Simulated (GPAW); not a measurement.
# LiCl: electron bands

LiCl in the cubic space group Fm3̄m, a = 5.130 Å. The bands below were taken from an LDA calculation by GPAW (a plane-wave cutoff of 600 eV). Dots are the computed points. Zero is the top of the valence band.

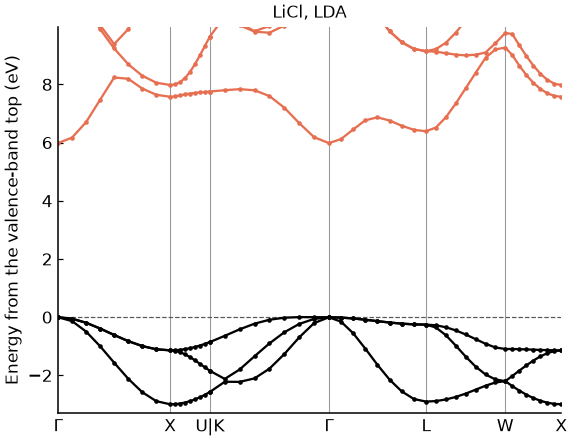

Along this path the valence-band top lies between Γ and K (about 25 % of the way from Γ) and the conduction-band bottom at Γ. The gap is 5.98 eV, only 5 meV less than the smallest vertical one. The top valence bands (3 of them) reach down to −3.0 eV. LDA as a rule gives too small a gap, so the measured one is probably larger.

| point | highest filled (eV) | lowest empty (eV) | difference (eV) |
| --- | --- | --- | --- |
| Γ | −0.01 | 5.98 | 5.99 |
| X | −1.14 | 7.57 | 8.72 |
| U | −0.86 | 7.75 | 8.61 |
| K | −0.86 | 7.75 | 8.61 |
| L | −0.26 | 6.39 | 6.65 |
| W | −1.10 | 9.26 | 10.36 |

Measured cost of this study's runs, whether or not they are used above (GPAW, LDA, LiCl, 2 atoms, cutoff 600 eV), all on 4 MPI ranks of Arm Neoverse V2, shared host:

| run | k-mesh | wall time |
| --- | --- | --- |
| SCF | 8×8×8 | 4.3 s |
| bands | – | 5.1 s |

Each time is that of one step. Some steps read the files of earlier runs, which need not all be listed here.
